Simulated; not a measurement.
# Lattice vibrations of Nb along high-symmetry lines

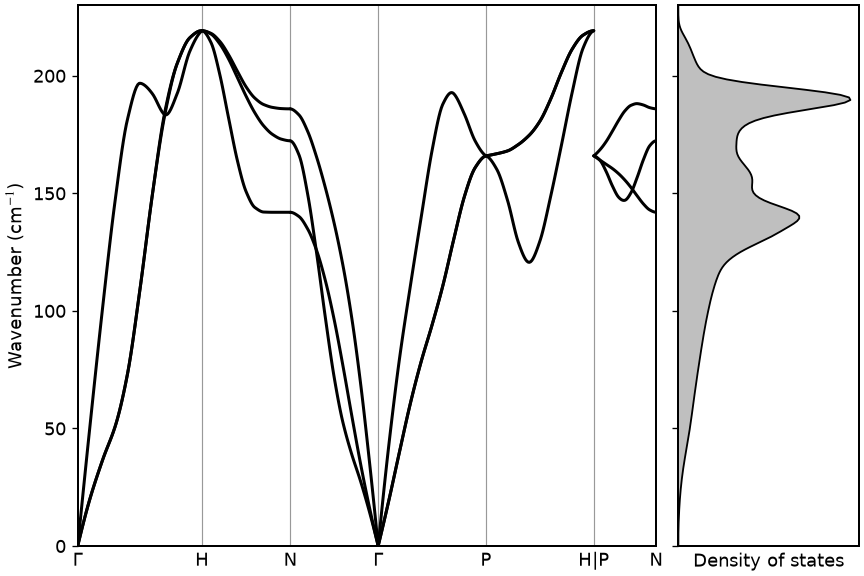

Nb, cubic, space group Im3̄m (No. 229), with a = 3.311 Å. The phonons were computed with PBE by density-functional perturbation theory on 6 × 6 × 6 wavevectors (a plane-wave cutoff of 1007 eV and 12 × 12 × 12 k-points). The density of states beside it is slightly smoothed.

There is one atom in the primitive cell, so all three branches are acoustic. The top of the dispersion is 219 cm⁻¹, reached at H. Half of the modes lie below 150 cm⁻¹, and the density of states is highest near 190 cm⁻¹. Along Γ–P, for example, the two lowest branches coincide: they are the transverse acoustic pair, which reaches 166 cm⁻¹ at P.

The run (DFPT phonons and electron-phonon coupling, PBE, Nb, 1 atom, k-mesh 12×12×12, cutoff 1006.8 eV, q-mesh 6×6×6) took 2.5 min on 16 threads of Arm Neoverse V2, shared host.
